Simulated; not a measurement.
# ZrO2 (P2_1/c): Sc_Zr, q = +1, part 2 of 2

Aim: the structure, spin and electronic states of Sc_Zr in ZrO2 (P2_1/c) with charge +1. The model is a cell of 96 host atoms with 1 Zr taken out and 1 Sc put in.

Plane-wave PAW DFT, r2SCAN; relaxation and single points of a defect supercell at fixed charge in a uniform background.

So far: The structure; Relaxation, r2SCAN.

## (2) Relaxation, r2SCAN (continued)

Level of this step: plane-wave PAW DFT, r2SCAN; relaxation of all atoms of a defect supercell at fixed charge in a uniform background; PAW set soft_1.

Relaxation path:

```
step  energy less that of the first step (eV)  largest force component (eV/Å)
   1                                   0.0000                          1.7787
   2                                  -1.2602                          0.9646
   3                                  -1.9113                          0.2886
   4                                  -2.1100                          0.0862
   5                                  -2.1199                          0.0526
   6                                  -2.1211                          0.0240
   7                                  -2.1214                          0.0060
```

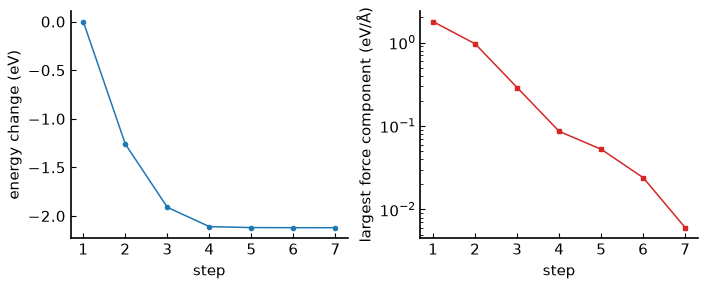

Energy and largest force along the relaxation.

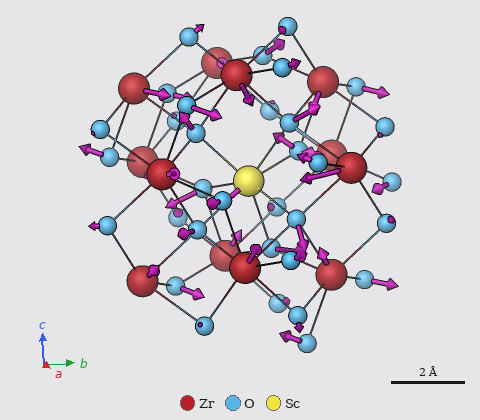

Displacements in the relaxation from the typed sites near the centre, exaggerated, the mean shift taken out; the longest in the cell stands for 0.05 Å.

The atoms that moved most (Å, from the sites as typed, ahead of the random displacement, the mean shift of all atoms taken out):

```
atom      dx      dy      dz  length
Zr86  -0.025  -0.037  -0.010   0.045
 O77  -0.026   0.031  -0.007   0.041
 O71   0.026   0.026  -0.009   0.038
 O93   0.025   0.023   0.015   0.037
 O24   0.007  -0.032  -0.014   0.035
 O53  -0.019   0.025   0.010   0.033
Zr49  -0.026   0.013   0.015   0.033
 O89  -0.023   0.020   0.010   0.032
```

The largest force component ends at 0.0060 eV/Å, within the tolerance of 0.02 eV/Å. The energy fell by 2.12 eV, counted from the randomly displaced start.

Neighbours of Sc88 at the end:

```
atom  distance (Å)
 O24         2.069
 O90         2.082
 O68         2.173
 O77         2.181
 O91         2.200
 O58         2.261
 O93         2.313
 Zr1         3.321
```

## (3) Single point on the relaxed structure

Defect states can disperse in a cell of this size, so the energy is taken again at a 2×2×2 shifted mesh, on the relaxed structure. This run also reports how far each state near the gap is spread.

The sampling is now a 2×2×2 shifted mesh.

qp1.point/input.yaml

```yaml
crystal:
  checkpoint: "../qp1.relax.run"
  host: checkpoint
total_charge: 1
basis:
  ecutwfc: 500
  xc_grid: 2
hamiltonian:
  xc: r2scan
  pseudopotentials: { kind: paw, paw: { folder: soft_1 } }
kpoints:
  mp_grid: { grid: [2, 2, 2], shift: [0.5, 0.5, 0.5] }
scf:
  occupations: { method: fermi_dirac, width: 0.01 }
  max_iter: 60
output:
  forces: true
  eigenvalues: true
  charged_corrections:
    epsilon: [[5.41, 0.0, 0.17], [0.0, 5.46, 0.0], [0.17, 0.0, 5.06]]
    static_epsilon: [[24.57, 0.0, 1.56], [0.0, 22.75, 0.0], [1.56, 0.0, 17.9]]
    defect_position: [0.638072, 0.521056, 0.60488]
  eigenstates: { localisation: true }
  populations: true
  band_densities: [{ bands: [v1, v1] }, { bands: [c1, c1] }]
  write_density: true
  write_potential: true
  volumetric_format: npy
  elf: true
checkpoint:
  read: "../qp1.relax.run"
  write: "../qp1.point.run"
  compress: false
  write_wavefunctions: false
  write_every: 100000
```

Started as:

```bash
$ dft run input.yaml --threads 8 --pin off --max-ram 15073MiB --backend cpu --events-out ev --progress --plain --runs-dir out
```

Numbers of over 12 decimals in the logs are rounded to 6 here.

What it wrote:

```text
[...]
crystal.checkpoint: the structure is that of <dir>, a `relax` run, at its step 7: its result, under r2scan at a charge of 1 e; 96 atoms read, 0 with a starting moment; crystal.structure_sha256 for this input is
[...]
Crystal: 96 atoms, lattice volume = 1132.759 Å³
Basis set: ecut = 500 eV, 28759 PW (Γ), exchange–correlation on 160×160×160 points (8 copies of the dense FFT grid, shifted against one another)
Bands: 479, of which v1, the nominal top of the filled ones, is band 383 counted from 1 (382 counted from 0)
Symmetry: 1 space group operations
[...]
k-points: 4 of 8 (time reversal used)
[...]
Stability of the state it starts from, as read at its close in the unpolarized treatment: not read negative (Ritz values of 1 − χ₀K, real part plus size of imaginary part, from 1.0 to 1.1, by its mixing steps under no symmetry)
[...]
SCF iter  14: F=-168776.758415 eV  HF=-168776.758415 eV  |F-HF|=8.73e-8  |Δ(HF+E_count)|=   8.03e-9  Δρ=2.36e-6  dr2=9.77e-8  dr2_τ=2.24e-9  ethr=1.31e-11  ⟨swp⟩=9.0  Hψ=10169  notcnv=0
SCF 1 converged in 14 iterations: F = -168776.758415 eV  dr2 = 9.77e-8
[...]
SCF converged after 14 iterations
Free energy (F): -168776.758415 eV
[...]
Internal energy: -168776.737839 eV  (E = F + TS)
E sigma→0 (E₀):  -168776.748127 eV
Entropy (-TS):   -0.020576 eV (-0.214 meV/atom)
Fermi energy:    9.798248 eV
[...]
--- Forces (eV/Å), atoms counted from 1 ---
  atom   1  Zr     0.00059454    -0.00096668     0.00398144
  atom   2  Zr    -0.01524552     0.02361739     0.01399265
  [... 21 atoms left out ...]
  atom  24  O     -0.02805139    -0.01193793    -0.01708422
  [... 33 atoms left out ...]
  atom  58  O     -0.00744591     0.00618002    -0.00786190
  [... 9 atoms left out ...]
  atom  68  O      0.02149068    -0.01117386     0.02004601
  [... 8 atoms left out ...]
  atom  77  O      0.01940996     0.00518621     0.02397422
  [... 9 atoms left out ...]
  atom  87  Zr     0.02652107    -0.02183619    -0.02370572
  atom  88  Sc     0.00612054     0.01239867    -0.00210641
  [... 1 atom left out ...]
  atom  90  O      0.01555786    -0.00625588     0.01210089
  atom  91  O      0.00352425    -0.01610786     0.01078852
  [... 1 atom left out ...]
  atom  93  O     -0.01567920     0.00221244    -0.01767931
  [... 3 atoms left out ...]
  max |Σ_I F_I| component: 3.32e-3 eV/Å
[...]
F Makov-Payne    = n/a  (the rows are of the electrons' constant alone; dft place-levels tells what screens the charge)
[...]
--- Band table (eV) ---
[...]
[... further k-points left out ...]
--- Löwdin populations: 96 sites ---
  site symbol       q [e]
     0     Zr     10.4360
     1     Zr     10.4351
  [... 21 atoms left out ...]
    23      O      6.6617
  [... 33 atoms left out ...]
    57      O      6.7349
  [... 9 atoms left out ...]
    67      O      6.7425
  [... 8 atoms left out ...]
    76      O      6.6635
  [... 9 atoms left out ...]
    86     Zr     10.4362
    87     Sc      9.7500
  [... 1 atom left out ...]
    89      O      6.6656
    90      O      6.7442
  [... 1 atom left out ...]
    92      O      6.7404
  [... 3 atoms left out ...]
  spilling = 0.004071 (of n_electrons = 766.000000)
--- Band densities, each state counted as filled ---
  window                                       electrons  max residual (eV)  cut levels
  bands: [v1, v1]                               2.000000             4.8e-9           0
  bands: [c1, c1]                               2.000000             7.9e-9           0
```

Run time: 3.1 min. Hardware: 8 threads of Arm Neoverse V2, shared host; peak memory 11 GiB; 24 min of CPU time.

Reading the cycles: dr2 is the Hartree energy of the density residual (eV), the measure of convergence; HF is the Harris–Foulkes estimate of the energy, which meets the free energy F at convergence.

Under r2SCAN at a 2×2×2 shifted mesh the largest force component on this structure is 0.03 eV/Å.

States next to the filling edge at the first k-point, on the run's own zero (eigenstates.tsv). The participation number counts the atoms that a state is spread over, of 96; bands count from 0.

```
spin  band  energy (eV)  occupation  participation  largest share on  share
both   378        9.461        2.00           48.1               O90   0.05
both   379        9.497        2.00           46.1               O90   0.05
both   380        9.574        2.00           58.2               O24   0.04
both   381        9.599        2.00           44.0               O90   0.05
both   382        9.777        1.79           33.0               O96   0.05
both   383        9.810        0.47           33.6               O90   0.06
both   384       14.239        0.00           61.0               Zr4   0.03
both   385       14.327        0.00           64.1              Zr73   0.03
both   386       14.416        0.00           62.5               Zr4   0.03
both   387       14.538        0.00           53.5              Zr40   0.04
both   388       14.557        0.00           47.9              Zr28   0.04
```

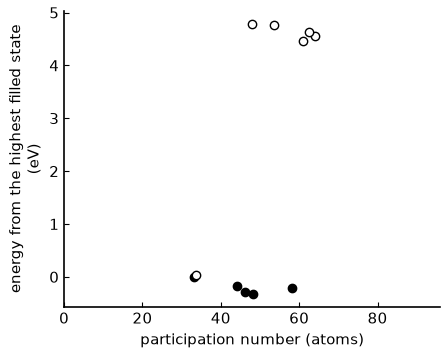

States next to the filling edge at the first k-point: energy against spread. Filled marks are occupied, open marks empty.

Valence electrons by atom (Löwdin), nearest atoms first, with the excess over far atoms of the same element, which can also hold differences between inequivalent host sites (the log counts sites from 0):

```
atom  distance from the centre (Å)  electrons  excess
Sc88                          0.03      9.750       -
 O90                          2.05      6.666  -0.051
 O24                          2.08      6.662  -0.055
 O68                          2.18      6.743   0.026
 O77                          2.18      6.664  -0.054
 O91                          2.20      6.744   0.027
 O93                          2.29      6.740   0.023
 O58                          2.29      6.735   0.018
```

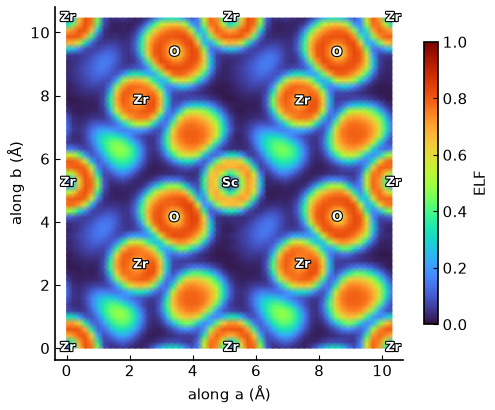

ELF in the ab plane at fractional z = 0.605, through the centre, with atoms of Zr and O and Sc within 0.45 Å of it. It is the smooth field of the valence electrons, not physical close to the nuclei.

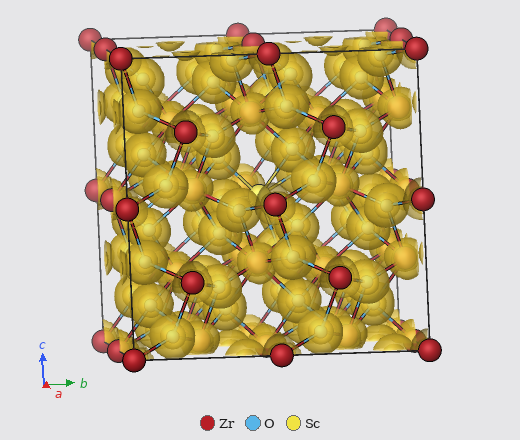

Surface of ELF = 0.77. Bonds to atoms that aren't drawn are left out.

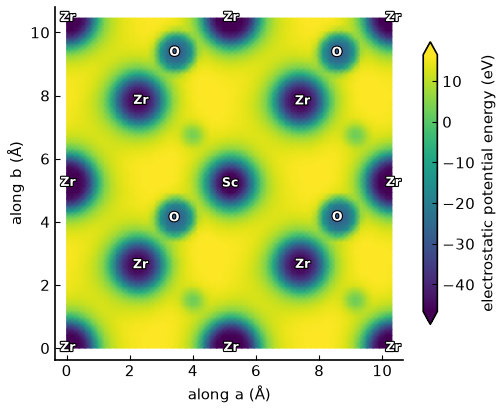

Electrostatic potential energy in the ab plane at fractional z = 0.605, through the centre, with atoms of Zr and O and Sc within 0.45 Å of it. With pseudopotentials it is smooth inside the atoms' cores, unlike the true potential.

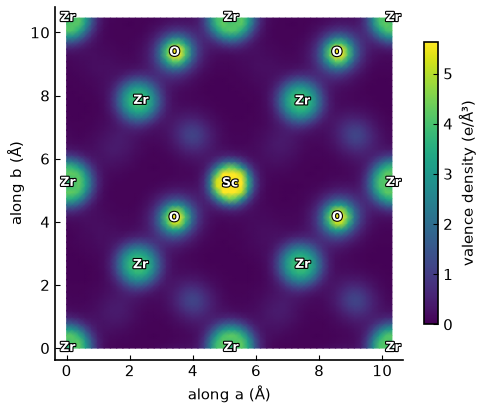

Valence density in the ab plane at fractional z = 0.605, through the centre, with atoms of Zr and O and Sc within 0.45 Å of it. It is the smooth field of the valence electrons, not physical close to the nuclei.

From the caveats of place-levels on the r2SCAN run of this state at a 2×2×2 shifted mesh, each cut to its opening words:

- charge +1: it parts from the run at its places by a charge that spreads by about 5 Å along one vector (1.8 Å or more is wide), by its potential at epsilon [[5.41, 0, [...]

## (4) What came out

```
charge                                                                 : +1
total moment                                                           : none, the run has no spin polarisation
energy over the lowest state of this charge, uncorrected               : 0.10 eV
energy gained in the first finished relaxation of this state as set up : 2.12 eV, from the randomly displaced start
largest displacement from the ideal sites                              : 0.05 Å
neighbours of Sc88                                                     : O 2.07, O 2.08, O 2.17, O 2.18, O 2.20, O 2.26, O 2.31 Å
move of Sc88 off its site                                              : 0.03 Å
states at the filling edge                                             : filled in part
```

What this shows: At charge +1 the cell relaxes by 2.12 eV from its start (a figure that depends in part on that start) in its first finished relaxation; after the last one (r2SCAN) atoms stand up to 0.05 Å from the ideal sites. place-levels (r2SCAN) holds charge +1 at 2 μB (lowest) and 0 μB (0.10 eV over the lowest), and puts (+1/0) at -0.04 eV (with band filling) above the valence top, with a gap of 4.16 eV. Another run of this charge, with another spin or start, lies 0.10 eV lower under r2SCAN at a 2×2×2 shifted mesh, a margin that sampling or further relaxation can turn. The energy fell by 2.121 eV from the randomly displaced start; against the sites as typed, Zr86 ends farthest off, by 0.05 Å, once the mean shift is taken out. Under r2SCAN at a 2×2×2 shifted mesh, some levels at the filling edge are filled in part, under a smearing of 0.01 eV. Keep in mind: r2SCAN makes the gap too small and tends to spread out bound carriers.

[Logs are printed without paths, hosts, clocks, repeated set-up lines and the standing remarks that a program may print on its own settings, such as how far it seeks lower states.]

[Hosts, paths, dates, database ids (printed as entryN), source tags and the programs' standing remarks are cut or masked in the printed files.]

[A defect's name tells the site on which it was built; relaxed atoms can leave that site.]

[For some hosts the program warned that the k-mesh of the response run may be too coarse for force constants and the static dielectric constant; such warnings are not shown here.]
